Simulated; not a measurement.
System: Fe, space group Fmmm (No. 69).

Structure:
```
CELL_PARAMETERS angstrom
0.00000 1.94174 1.96511
1.49844 0.00000 1.96511
1.49844 1.94174 0.00000
ATOMIC_POSITIONS crystal
Fe 0.00000 0.00000 0.00000
```

Input of one of the runs behind the figure:
```
crystal:
  lattice:
    - [0.0, 1.9417396906, 1.9651051623]
    - [1.4984397099, 0.0, 1.9651051623]
    - [2.9968794198, 3.8834793812, 0.0]
  atoms:
    - { symbol: Fe, position: [0.0, 0.0, 0.0], spin: 4.0 }
    - { symbol: Fe, position: [0.0, 0.0, 0.5], spin: -4.0 }
basis:
  ecutwfc: 420
kpoints:
  mp_grid: { grid: [20, 20, 10] }
hamiltonian:
  xc: pbe
scf:
  occupations: { method: gaussian, width: 0.1 }
  lower_state_search: "off"
output:
  forces: true
  stress: true
  eigenvalues: true
  populations: true
magnetization:
  spin_polarized: true
```

Command:
```bash
dft run input.yaml --threads 1 --pin off --max-ram 2560MiB --backend cpu --events-out ev --progress --plain --runs-dir out
```

Method: several magnetic starts of one crystal ranked at fixed atoms, signs over the magnetic atoms (u up, d down), a propagation vector with a half doubling the cell with reversed moments; plane-wave DFT of a periodic cell. Level: PBE.

| setting | value |
| --- | --- |
| cell charge | 0 e |
| exact exchange fraction | 0 |
| dispersion correction | none |
| potentials | PAW default |
| wave cutoff | 420 eV |
| k mesh | 20x20x20 |
| occupation rule | Gaussian |
| occupation width | 0.1 eV |

The k mesh is that of the cell as given; doubled cells use half as many points along the doubled vectors; key: 1 = non-magnetic; 2 = ferromagnetic; 3 = parallel large; 4 = antiferromagnetic doubled q=(0 0 1/2); 5 = antiferromagnetic doubled q=(0 1/2 1/2); 6 = antiferromagnetic doubled q=(1/2 0 1/2); 7 = parallel small.

Describe the result: the energy above the lowest of each magnetic start.

Among these starts the lowest are no. 2, no. 3 and no. 7, which are equal within what the calculation resolves; the next, no. 6, is 163 meV/atom higher.

```tsv
magnetic start	energy above the lowest (meV/atom)	largest site moment (μB)	final order
no. 1	473	0.000	non-magnetic
no. 2	0	2.248	ferromagnetic
no. 3	0	2.248	ferromagnetic
no. 4	210	1.917	antiferromagnetic
no. 5	405	1.552	antiferromagnetic
no. 6	163	1.854	antiferromagnetic
no. 7	0	2.248	ferromagnetic
```

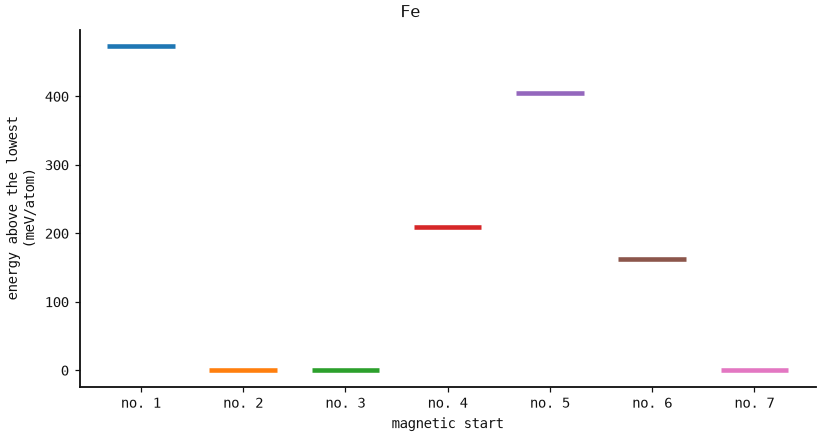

Time and hardware: 7 timed runs behind this (PBE single point) took 7.5 to 93 s of wall time each (median 30 s), on one thread of Arm Neoverse V2. The hosts were shared, and the program was a development build.
